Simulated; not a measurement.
**NaNiO2: which magnetic order is lowest**

A self-consistent run ends on one state, which hangs on the start. Several orders of NaNiO2 are therefore started and their energies compared.

Calculated with an electronic-structure code; PBEsol with U = 6 eV on Ni d; plane-wave spin-polarised DFT, collinear, default PAW files, self-consistent single point.

Experimental background.

“Ordering and Spin Waves in NaNiO2 : A Stacked Quantum Ferromagnet” (2004, arxiv:cond-mat/0409727) reports for NaNiO2, monoclinic Jahn-Teller distorted layered structure, by neutron diffraction (30 g polycrystalline, solid-state synthesis in O2): moment (ordered moment per Ni, approximate) about 1 μB [only stated as consistent with modelling of very weak magnetic Bragg peaks; no refined …].

## (1) The structure

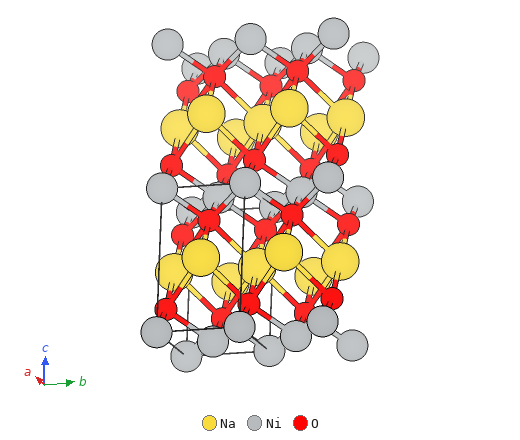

The starting structure, seen from a free direction (sodium yellow, nickel light grey, oxygen red). 1×2×2 cells are drawn. This picture shows the conventional cell, with its axes. Some periodic images of atoms are drawn too.

## (2) Start 1: ferro +

A self-consistent run from these starting moments shows which magnetic state they lead to.

All moments start parallel, the simplest order.

input.yaml

```yaml
crystal:
  lattice:
    - [2.665, -1.43, 0.0]
    - [2.665, 1.43, 0.0]
    - [-1.9576592612, 0.0, 5.2359975379]
  atoms:
    - { symbol: Na, position: [0.5, 0.5, 0.5] }
    - { symbol: Ni, position: [0.0, 0.0, 0.0], spin: 2.0 }
    - { symbol: O, position: [0.278, 0.278, 0.795] }
    - { symbol: O, position: [0.722, 0.722, 0.205] }
magnetization:
  spin_polarized: true
kpoints:
  mp_grid: { grid: [12, 12, 6] }
hamiltonian:
  xc: pbesol
  hubbard:
    sites: [{ species: Ni, l: d, u_eff: 6.0 }]
    projectors: ortho-atomic
scf:
  occupations: { method: fermi_dirac, width: 0.05 }
checkpoint:
  write: ground.run
  compress: false
  write_wavefunctions: false
  write_every: 100000
```

Launch:

```bash
$ dft run input.yaml --threads 4 --pin off --max-ram 8192MiB --backend cpu --events-out ev --progress --plain --runs-dir out
```

Numbers of over 12 decimals in the logs are rounded to 6 here.

The log of the run:

```text
Engine: dft, x86_64-unknown-linux-gnu
Pseudopotentials: kind: paw
Pseudopotential: Na, paw, valence charge 9, recommended cutoff 420 eV (normal), Na.paw
Pseudopotential: Ni, paw, valence charge 18, recommended cutoff 420 eV (normal), Ni.paw
Pseudopotential: O, paw, valence charge 6, recommended cutoff 420 eV (normal), O.paw
Functional definition: PBEsol
  exchange = pbesol_x
  correlation = pbesol_c
Crystal: 4 atoms, lattice volume = 39.908 Å³
Basis set: ecut = 420 eV, 775 PW (Γ)
Bands: 25, of which v1, the nominal top of the filled ones, is band 20 counted from 1 (19 counted from 0)
Symmetry: 4 space group operations
Space group: C2/m (ITA 12), of the structure as read, at distance tolerance 3.4e-5 Å
Magnetic group: BNS 12.58 (UNI 65), of the structure as read, at distance tolerance 3.4e-5 Å
k-points: 242 of 864
Non-local potential: Na, projectors of the file, l = 0: 3, l = 1: 2, l = 2: 1
Non-local potential: Ni, projectors of the file, l = 0: 3, l = 1: 2, l = 2: 3, l = 3: 1
Non-local potential: O, projectors of the file, l = 0: 2, l = 1: 2, l = 2: 1
PAW form: soft (Blöchl's): semilocal exchange-correlation on the pseudo side does not see the compensation charge
PAW frozen core: Na, regenerated for the run's functional, and the local potential with it (the file was generated under x = pbe(κ = 0.804, μ = 0.219515), c = pbe(β = 0.066725))
PAW frozen core: Ni, regenerated for the run's functional, and the local potential with it (the file was generated under x = pbe(κ = 0.804, μ = 0.219515), c = pbe(β = 0.066725))
PAW frozen core: O, regenerated for the run's functional, and the local potential with it (the file was generated under x = pbe(κ = 0.804, μ = 0.219515), c = pbe(β = 0.066725))
PAW one-centre angular grid: Na, 110 points (default); XC on 64 Gauss nodes
PAW one-centre angular grid: Ni, 590 points (default); XC on 64 Gauss nodes
PAW one-centre angular grid: O, 110 points (default); XC on 64 Gauss nodes
Initial density: superposition of atomic densities (chi_scale 0.1, normalization cell, long waves kept (reshape's long-wave potential 0.10 eV rms))
Starting moments: Σ|m| = 2 μB on 1 of 4 sites
Initial wavefunctions: pseudopotential atomic-orbital guess
Functional: x = pbesol(κ = 0.804, μ = 0.123457), c = pbesol(β = 0.046)
SCF iter   1: F=—  HF=-8401.965768 eV  |F-HF|=—  |Δ(HF+E_count)|=         —  Δρ=2.60e-1 (↑7.67e-2 ↓2.60e-1)  dr2=3.11e1  dr2_m=4.03e0  M=0.895 μB ∫|m|=0.908 μB  β_m=0.30  ethr=3.10e-3  ⟨swp⟩=5.2  Hψ=46650  notcnv=0
preconditioner: auto → Kerker (q_TF=auto, 2.718 Å⁻¹)  [metal: Δε(μ)=0.001 eV  Ē_g=17.827 eV  σ=0.050 eV  W_gap=0.00  n_scr=16 (ndim 8)  ℏωp=31.7 eV  f_vac=0.000  D(μ)=2.49/eV (n_scr^D=28)]
spin=Collinear: Kerker preconditioning applied to the charge; magnetization (m = ρ↑ − ρ↓) channel mixes plain (no charge-response kernel on spin).
SCF iter   2: F=—  HF=-8398.704110 eV  |F-HF|=—  |Δ(HF+E_count)|=    3.26e0  Δρ=6.08e-2 (↑6.08e-2 ↓5.12e-2)  dr2=1.81e0  dr2_m=2.50e-1  M=1.299 μB ∫|m|=1.382 μB  β_m=0.30  ethr=3.10e-3  ⟨swp⟩=3.3  Hψ=30981  notcnv=0  defer=63
SCF iter   3: F=—  HF=-8398.973625 eV  |F-HF|=—  |Δ(HF+E_count)|=   2.70e-1  Δρ=4.49e-2 (↑3.87e-2 ↓4.49e-2)  dr2=6.58e-1  dr2_m=3.28e-1  M=1.000 μB ∫|m|=1.224 μB  β_m=0.30  ethr=3.10e-3  ⟨swp⟩=2.8  Hψ=24418  notcnv=0  defer=251
SCF iter   4: F=—  HF=-8399.259479 eV  |F-HF|=—  |Δ(HF+E_count)|=   2.86e-1  Δρ=2.32e-2 (↑1.87e-2 ↓2.32e-2)  dr2=1.31e-1  dr2_m=1.32e-1  M=1.000 μB ∫|m|=1.278 μB  β_m=1.00  ethr=1.69e-3  ⟨swp⟩=2.7  Hψ=27556  notcnv=0  defer=290
SCF iter   5: F=—  HF=-8399.476995 eV  |F-HF|=—  |Δ(HF+E_count)|=   2.18e-1  Δρ=1.96e-2 (↑1.31e-2 ↓1.96e-2)  dr2=4.54e-1  dr2_m=8.60e-3  M=1.000 μB ∫|m|=1.340 μB  β_m=1.00  ethr=3.37e-4  ⟨swp⟩=2.6  Hψ=24039  notcnv=0  defer=290
SCF iter   6: F=—  HF=-8399.581495 eV  |F-HF|=—  |Δ(HF+E_count)|=   1.05e-1  Δρ=6.02e-3 (↑6.02e-3 ↓5.46e-3)  dr2=6.55e-2  dr2_m=4.65e-4  M=1.000 μB ∫|m|=1.355 μB  β_m=1.00  ethr=3.37e-4  ⟨swp⟩=2.9  Hψ=21114  notcnv=0  defer=303
SCF iter   7: F=—  HF=-8399.641270 eV  |F-HF|=—  |Δ(HF+E_count)|=   5.98e-2  Δρ=3.36e-3 (↑3.36e-3 ↓3.20e-3)  dr2=1.30e-2  dr2_m=7.47e-5  M=1.000 μB ∫|m|=1.361 μB  β_m=0.30  ethr=1.68e-4  ⟨swp⟩=2.2  Hψ=21336  notcnv=0  defer=321
Mixer restart at iter 7: flushing history
spin-set hold released at iteration 7 (site moments contracting): the magnetisation degrees of freedom join the quasi-Newton model from the next iteration; the mixer history was flushed
SCF iter   8: F=—  HF=-8399.684055 eV  |F-HF|=—  |Δ(HF+E_count)|=   4.28e-2  Δρ=2.99e-3 (↑1.81e-3 ↓2.99e-3)  dr2=1.44e-2  dr2_m=8.15e-4  M=1.000 μB ∫|m|=1.376 μB  β_m=0.65  ethr=3.33e-5  ⟨swp⟩=1.6  Hψ=13497  notcnv=0  defer=318
SCF iter   9: F=—  HF=-8399.734141 eV  |F-HF|=—  |Δ(HF+E_count)|=   5.01e-2  Δρ=4.70e-3 (↑4.70e-3 ↓2.45e-3)  dr2=1.10e-2  dr2_m=1.55e-3  M=1.000 μB ∫|m|=1.404 μB  β_m=0.73  ethr=3.33e-5  ⟨swp⟩=2.0  Hψ=23061  notcnv=0  defer=318
[...]
SCF iter  11: F=—  HF=-8399.739052 eV  |F-HF|=—  |Δ(HF+E_count)|=   1.84e-3  Δρ=1.32e-3 (↑1.32e-3 ↓1.25e-3)  dr2=1.76e-3  dr2_m=4.28e-4  M=1.000 μB ∫|m|=1.446 μB  β_m=0.92  ethr=2.82e-5  ⟨swp⟩=2.1  Hψ=17222  notcnv=0  defer=318
SCF iter  12: F=—  HF=-8399.739044 eV  |F-HF|=—  |Δ(HF+E_count)|=   8.08e-6  Δρ=7.43e-4 (↑7.43e-4 ↓5.63e-4)  dr2=5.07e-4  dr2_m=8.18e-5  M=1.000 μB ∫|m|=1.463 μB  β_m=0.87  ethr=4.53e-6  ⟨swp⟩=2.3  Hψ=17868  notcnv=0  defer=318
SCF iter  13: F=—  HF=-8399.739004 eV  |F-HF|=—  |Δ(HF+E_count)|=   3.96e-5  Δρ=5.26e-4 (↑1.19e-4 ↓5.26e-4)  dr2=1.58e-4  dr2_m=1.74e-5  M=1.000 μB ∫|m|=1.474 μB  β_m=0.94  ethr=1.30e-6  ⟨swp⟩=2.2  Hψ=16408  notcnv=0  defer=318
SCF iter  14: F=—  HF=-8399.739025 eV  |F-HF|=—  |Δ(HF+E_count)|=   2.08e-5  Δρ=3.25e-4 (↑1.40e-4 ↓3.25e-4)  dr2=5.96e-5  dr2_m=3.87e-6  M=1.000 μB ∫|m|=1.479 μB  β_m=0.94  ethr=4.05e-7  ⟨swp⟩=2.2  Hψ=17655  notcnv=0  defer=318
SCF iter  15: F=—  HF=-8399.739025 eV  |F-HF|=—  |Δ(HF+E_count)|=   3.30e-7  Δρ=9.52e-5 (↑9.52e-5 ↓3.38e-5)  dr2=5.00e-6  dr2_m=6.28e-7  M=1.000 μB ∫|m|=1.482 μB  β_m=0.97  ethr=1.53e-7  ⟨swp⟩=2.0  Hψ=16322  notcnv=0  defer=318
SCF iter  16: F=—  HF=-8399.739027 eV  |F-HF|=—  |Δ(HF+E_count)|=   1.18e-6  Δρ=6.03e-5 (↑6.03e-5 ↓2.60e-5)  dr2=2.62e-6  dr2_m=1.80e-7  M=1.000 μB ∫|m|=1.483 μB  β_m=0.98  ethr=1.28e-8  ⟨swp⟩=2.0  Hψ=13292  notcnv=0  defer=318
SCF iter  17: F=—  HF=-8399.739027 eV  |F-HF|=—  |Δ(HF+E_count)|=   9.71e-8  Δρ=1.82e-5 (↑1.82e-5 ↓1.46e-5)  dr2=4.77e-7  dr2_m=4.39e-8  M=1.000 μB ∫|m|=1.484 μB  β_m=0.99  ethr=6.72e-9  ⟨swp⟩=2.0  Hψ=16074  notcnv=0  defer=318
SCF iter  18: F=-8399.739027 eV  HF=-8399.739027 eV  |F-HF|=4.22e-9  |Δ(HF+E_count)|=   2.62e-9  Δρ=4.79e-6 (↑3.37e-6 ↓4.79e-6)  dr2=1.53e-8  dr2_m=7.99e-10  M=1.000 μB ∫|m|=1.484 μB  ethr=2.56e-10  ⟨swp⟩=1.5  Hψ=33480  notcnv=0
SCF 1 converged in 18 iterations: F = -8399.739027 eV  dr2 = 1.53e-8
  greatest PAW one-centre occupation: 1.001 electrons in one spin orbital (limit 2), on the Ni atom at site 1 (counted from 0), in its partial waves of l = 1
Symmetry: 2 space group operations
k-points: 436 of 864
Initial density: read from a saved state, or passed on in memory by an earlier SCF of this step, an earlier step, the calling program or the single point that the run made first
Starting moments: Σ|m| = 2 μB on 1 of 4 sites; this step starts from the density that it was given
Initial wavefunctions: those read from a saved state, or passed on in memory by an earlier step or the calling program
iter 1 solved again at ethr=3.94e-11 eV; its pass at ethr=2.56e-6 eV (dr2=1.54e-8 eV) is discarded
SCF iter   1: F=—  HF=-8399.739027 eV  |F-HF|=—  |Δ(HF+E_count)|=         —  Δρ=4.83e-6 (↑3.37e-6 ↓4.83e-6)  dr2=1.54e-8  dr2_m=8.17e-10  M=1.000 μB ∫|m|=1.484 μB  ethr=3.94e-11  ⟨swp⟩=1.0  Hψ=110655  notcnv=0
preconditioner: auto → Kerker (q_TF=auto, 2.718 Å⁻¹)  [metal: Δε(μ)=0.018 eV  Ē_g=17.282 eV  σ=0.050 eV  W_gap=0.09  n_scr=16 (ndim 8)  ℏωp=31.7 eV  f_vac=0.055  D(μ)=0.40/eV (n_scr^D=2)]
spin=Collinear: Kerker preconditioning applied to the charge; magnetization (m = ρ↑ − ρ↓) channel mixes plain (no charge-response kernel on spin).
an SCF along what the orbitals of the run's state read of its open shells (or to have them read: on a GPU, or by another smearing), with 2 of the crystal's symmetry operations given up (436 k-points in place of 242), reached no lower state that the run goes on to. This is no proof of a minimum
SCF converged after 18 iterations
Magnetization: 1.0000 μB (20.0000 up, 19.0000 down)
Absolute magnetization: 1.4910 μB (∫|ρ↑−ρ↓|, with the PAW one-centre terms)
Spin contamination: 0.1545 ħ² per cell (⟨S²⟩ above its minimum at these occupations)
Per-site moments (μB) at R_I (Å): [(0.00115791, 0.945011), (1.139127, 0.805007), (-0.086632, 0.805007), (-0.086632, 0.805007)]
Free energy (F): -8399.739027 eV
Harris-Foulkes:  -8399.739027 eV  (|F-HF|=4.22e-9)
Internal energy: -8399.735415 eV  (E = F + TS)
E sigma→0 (E₀):  -8399.737221 eV
Entropy (-TS):   -0.003612 eV (-0.903 meV/atom)
Fermi energy:    8.827468 eV
--- Per-component energies (eV) ---
  E_band       = -610.947546
  E_kinetic    = 744.846949
  E_local      = -6193.114206  (includes V_loc(G=0)·N_el)
  E_nonlocal   = 848.395492
  E_hartree    = 2488.940183
  E_xc         = -267.192812
  E_vxc        = -344.181584  (∫ρ·V_xc dr)
  E_hubbard    = 1.861943  (on-site DFT+U / exact-exchange correction)
  E_vhub       = -21.145614  (the Hubbard potential's part of the band-sum identity)
  E_paw        = -2147.979501  (= ΣΔE_a)
  E_vpaw       = -623.637157  (= ΣTr[D̂ρ^β])
  E_aug_tail   = 0.005088  (compensation charges beyond the density's cutoff)
  E_ewald      = -3875.821109
  E_core_change = 0.322558  (= ΣΔE_core)
  E_smearing   = -0.003612  (= −TS)
  E_closure    = -0.000000  (closes the sum)
  Σ components = -8399.739027   (vs F -8399.739027, Δ=0.00e0)
Occupation matrices written to <dir>
```

It took 23 s on 4 threads of Intel Xeon at 2.70GHz, shared host; peak memory 1.7 GiB; 76 s of CPU time.

The column dr2 measures how far the density is from self-consistency, as an energy; F and HF (Harris–Foulkes) agree once it is small.

Site moment by atom:

```tsv
atom	site moment (μB)
Na1	0.00
Ni2	1.14
O3	-0.09
O4	-0.09
```

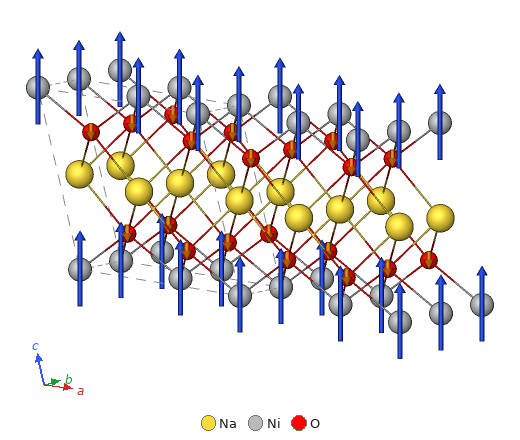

Site moment as arrows, the longest 1.14 μB. Up and down stand for the sign. Arrows give size and sign along the axis of quantisation, drawn up and down the page. Each arrow also spans its atom, so small moments look longer than they are. The two directions have two colours. 2×2×1 conventional cells are drawn. Some periodic images of atoms are drawn too.

The run ends ferromagnetic, with moments up to 1.14 μB.

## (3) Order 2, typed as antiferro q=(0,1/2,0) +−

Wavevectors q are in fractions of the reciprocal vectors of the first cell as typed.

Now an order with opposed moments, at the same cutoff and smearing.

To compare like with like, the orbital state of the lowest run so far is carried over.

This order needs a doubled cell of 8 atoms.

input.yaml

```yaml
crystal:
  lattice:
    - [2.665, -1.43, 0.0]
    - [5.33, 2.86, 0.0]
    - [-1.9576592612, 0.0, 5.2359975379]
  atoms:
    - { symbol: Na, position: [0.5, 0.25, 0.5] }
    - { symbol: Na, position: [0.5, 0.75, 0.5] }
    - { symbol: Ni, position: [0.0, 0.0, 0.0], spin: 2.0 }
    - { symbol: Ni, position: [0.0, 0.5, 0.0], spin: -2.0 }
    - { symbol: O, position: [0.278, 0.139, 0.795] }
    - { symbol: O, position: [0.278, 0.639, 0.795] }
    - { symbol: O, position: [0.722, 0.361, 0.205] }
    - { symbol: O, position: [0.722, 0.861, 0.205] }
magnetization:
  spin_polarized: true
kpoints:
  mp_grid: { grid: [12, 6, 6] }
hamiltonian:
  xc: pbesol
  hubbard:
    occupation_matrices:
      a1_more:
        matrix:
          - [0.9975, -0.0012, 0.0, -0.0002, 0.0]
          - [-0.0012, 0.9921, 0.0, -0.0038, 0.0]
          - [0.0, 0.0, 0.8166, 0.0, 0.1186]
          - [-0.0002, -0.0038, 0.0, 0.9944, 0.0]
          - [0.0, 0.0, 0.1186, 0.0, 0.9199]
      a1_less:
        matrix:
          - [0.9948, 0.0312, 0.0, 0.0251, 0.0]
          - [0.0312, 0.5231, 0.0, -0.3784, 0.0]
          - [0.0, 0.0, 0.5766, 0.0, 0.3027]
          - [0.0251, -0.3784, 0.0, 0.6952, 0.0]
          - [0.0, 0.0, 0.3027, 0.0, 0.7791]
    sites:
      - { site: 2, l: d, u_eff: 6.0, starting_ns: [{ spin: up, occupation_matrix: a1_more }, { spin: down, occupation_matrix: a1_less }] }
      - { site: 3, l: d, u_eff: 6.0, starting_ns: [{ spin: up, occupation_matrix: a1_less }, { spin: down, occupation_matrix: a1_more }] }
    projectors: ortho-atomic
scf:
  occupations: { method: fermi_dirac, width: 0.05 }
  lower_state_search: "off"
checkpoint:
  write: ground.run
  compress: false
  write_wavefunctions: false
  write_every: 100000
```

The log of the run:

```text
[...]
Crystal: 8 atoms, lattice volume = 79.816 Å³
Basis set: ecut = 420 eV, 1561 PW (Γ)
Bands: 50, of which v1, the nominal top of the filled ones, is band 39 counted from 1 (38 counted from 0)
Symmetry: 2 space group operations
[...]
k-points: 220 of 432
[...]
Starting moments: Σ|m| = 4 μB on 2 of 8 sites
Starting magnetic order: antiferromagnet; a translation exchanges its spin sublattices: spin-degenerate at every k-point
[...]
the translation (0, 0.5, 0) carries every atom to within crystal.symmetry.tolerance of an atom of its element with the starting moment reversed, but both spin channels are solved: the dense FFT box has an odd point count along it
SCF iter   1: F=—  HF=-16804.481684 eV  |F-HF|=—  |Δ(HF+E_count)|=         —  Δρ=1.50e-1 (↑1.50e-1 ↓1.50e-1)  dr2=3.78e1  dr2_m=4.58e0  M=-0.000 μB ∫|m|=2.044 μB  β_m=0.30  ethr=3.10e-3  ⟨swp⟩=5.9  Hψ=75767  notcnv=0  defer=43
[...]
SCF iter   2: F=—  HF=-16800.042100 eV  |F-HF|=—  |Δ(HF+E_count)|=    4.44e0  Δρ=6.16e-2 (↑6.16e-2 ↓6.16e-2)  dr2=3.64e0  dr2_m=1.00e0  M=0.000 μB ∫|m|=2.784 μB  β_m=0.30  ethr=3.10e-3  ⟨swp⟩=3.2  Hψ=49900  notcnv=0  defer=1146
[...]
spin=Collinear: Resta preconditioning applied to the charge; magnetization (m = ρ↑ − ρ↓) channel mixes plain (no charge-response kernel on spin).
SCF iter   3: F=—  HF=-16799.568368 eV  |F-HF|=—  |Δ(HF+E_count)|=   4.74e-1  Δρ=3.78e-2 (↑3.78e-2 ↓3.78e-2)  dr2=1.22e0  dr2_m=4.71e-1  M=0.000 μB ∫|m|=2.778 μB  β_m=0.30  ethr=3.10e-3  ⟨swp⟩=2.9  Hψ=37335  notcnv=0  defer=1670
[...]
SCF iter  19: F=-16799.456860 eV  HF=-16799.456861 eV  |F-HF|=5.31e-8  |Δ(HF+E_count)|=   3.21e-8  Δρ=5.74e-6 (↑5.74e-6 ↓5.49e-6)  dr2=6.58e-8  dr2_m=2.18e-9  M=0.000 μB ∫|m|=2.820 μB  ethr=8.65e-11  ⟨swp⟩=2.0  Hψ=58288  notcnv=0
SCF 1 converged in 19 iterations: F = -16799.456860 eV  dr2 = 6.58e-8
[...]
SCF converged after 19 iterations
Magnetization: 0.0000 μB (39.0000 up, 39.0000 down)
Absolute magnetization: 2.8348 μB (∫|ρ↑−ρ↓|, with the PAW one-centre terms)
[...]
Per-site moments (μB) at R_I (Å): [(-5.510434673925205e-8, 0.945011), (-5.51043469684138e-8, 0.945011), (1.094991, 0.805007), (-1.094987, 0.805007), (0.063074, 0.805007), (-0.063072, 0.805007), (-0.063072, 0.805007), (0.063074, 0.805007)]
Free energy (F): -16799.456860 eV
[...]
Internal energy: -16799.452725 eV  (E = F + TS)
E sigma→0 (E₀):  -16799.454793 eV
Entropy (-TS):   -0.004135 eV (-0.517 meV/atom)
Fermi energy:    8.813538 eV
[...]
--- Specified on-site occupations, and those of the state reported ---
  electrons in the specified blocks: 16.5786 specified, 16.5860 found
  site 3 (l=d) ↓: largest change of an orbital's occupation 0.0272; electrons 4.7205 specified, 4.7000 found; spectral distance 0.0254
  site 2 (l=d) ↑: largest change of an orbital's occupation 0.0272; electrons 4.7205 specified, 4.7000 found; spectral distance 0.0254
[...]
Occupation matrices written to <dir>
```

Elapsed: 54 s, on 4 threads; peak memory 1.6 GiB; 3.2 min of CPU time.

Site moment by atom:

```tsv
atom	site moment (μB)
Na1	0.00
Na2	0.00
Ni3	1.09
Ni4	-1.09
O5	0.06
O6	-0.06
O7	-0.06
O8	0.06
```

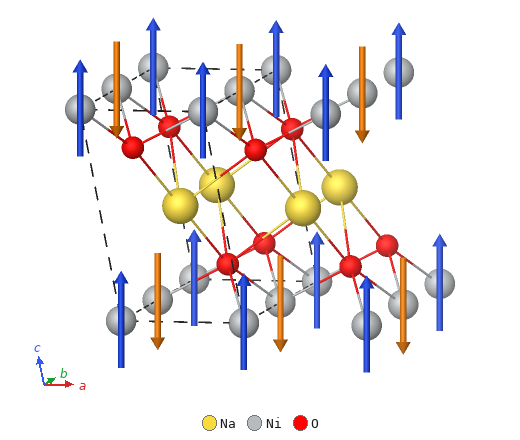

Site moment as arrows, the longest 1.09 μB. Up and down stand for the sign. Arrows give size and sign along the axis of quantisation, drawn up and down the page. The two directions have two colours. Bonds to atoms that aren't drawn are left out. 2×1×1 cells are drawn. Some periodic images of atoms are drawn too.

The run ends antiferromagnetic, with moments up to 1.09 μB, 2.65 meV an atom above the first run in free energy.

## (4) Start 3: antiferro q=(0,0,1/2) +−

A self-consistent run from these starting moments shows which magnetic state they lead to.

To compare like with like, the orbital state of the lowest run so far is carried over.

This order needs a doubled cell of 8 atoms.

This run holds the same structure in another cell (b 6.049 → 3.024 Å, c 5.590 → 11.180 Å).

input.yaml, the sections that differ from step 3:

```yaml
crystal:
  lattice:
    - [2.665, -1.43, 0.0]
    - [2.665, 1.43, 0.0]
    - [-3.9153185224, 0.0, 10.4719950758]
  atoms:
    - { symbol: Na, position: [0.5, 0.5, 0.25] }
    - { symbol: Na, position: [0.5, 0.5, 0.75] }
    - { symbol: Ni, position: [0.0, 0.0, 0.0], spin: 2.0 }
    - { symbol: Ni, position: [0.0, 0.0, 0.5], spin: -2.0 }
    - { symbol: O, position: [0.278, 0.278, 0.3975] }
    - { symbol: O, position: [0.278, 0.278, 0.8975] }
    - { symbol: O, position: [0.722, 0.722, 0.1025] }
    - { symbol: O, position: [0.722, 0.722, 0.6025] }
kpoints:
  mp_grid: { grid: [12, 12, 3] }
# magnetization, hamiltonian, scf, checkpoint: as in step 3
```

The log of the run:

```text
[...]
Crystal: 8 atoms, lattice volume = 79.816 Å³
Basis set: ecut = 420 eV, 1543 PW (Γ)
Bands: 50, of which v1, the nominal top of the filled ones, is band 39 counted from 1 (38 counted from 0)
Symmetry: 4 space group operations
[...]
k-points: 121 of 432
[...]
Starting moments: Σ|m| = 4 μB on 2 of 8 sites
[...]
Free energy (F): -16799.472292 eV
[...]
Internal energy: -16799.465971 eV  (E = F + TS)
E sigma→0 (E₀):  -16799.469132 eV
Entropy (-TS):   -0.006320 eV (-0.790 meV/atom)
Fermi energy:    8.854944 eV
[...]
--- Specified on-site occupations, and those of the state reported ---
  electrons in the specified blocks: 16.5786 specified, 16.5804 found
[...]
Occupation matrices written to <dir>
[key lines of the parts left out:]
SCF converged after 18 iterations
Magnetization: 0.0000 μB (39.0000 up, 39.0000 down)
```

Run time: 30 s. Hardware: 4 threads; peak memory 1.1 GiB.

Site moment by atom:

```tsv
atom	site moment (μB)
Na1	0.00
Na2	0.00
Ni3	1.13
Ni4	-1.13
O5	0.08
O6	-0.08
O7	-0.08
O8	0.08
```

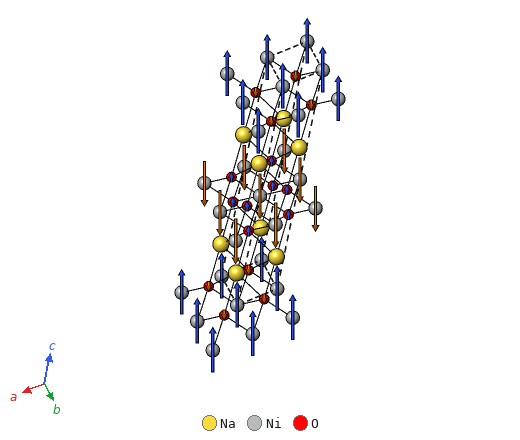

Site moment as arrows, the longest 1.13 μB. Up and down stand for the sign. Arrows give size and sign along the axis of quantisation, drawn up and down the page. Each arrow also spans its atom, so small moments look longer than they are. The two directions have two colours. Bonds to atoms that aren't drawn are left out. 2×2×1 cells are drawn. Some periodic images of atoms are drawn too.

The run ends antiferromagnetic, with moments up to 1.13 μB, 0.720 meV an atom above the first run in free energy.

[end of part 1 of 2]

[Logs and program files are shortened in this print: banners, set-up blocks, solver, clock and traceback lines can be left out without a mark of their own.]

[Logs are printed without paths, hosts, clocks, repeated set-up lines and the standing remarks that a program may print on its own settings, such as how far it seeks lower states.]

[Hosts, paths, dates, database ids (printed as entryN), source tags and the programs' standing remarks are cut or masked in the printed files.]

[Where a cell is said to come from a database of computed structures, the database is the Materials Project.]
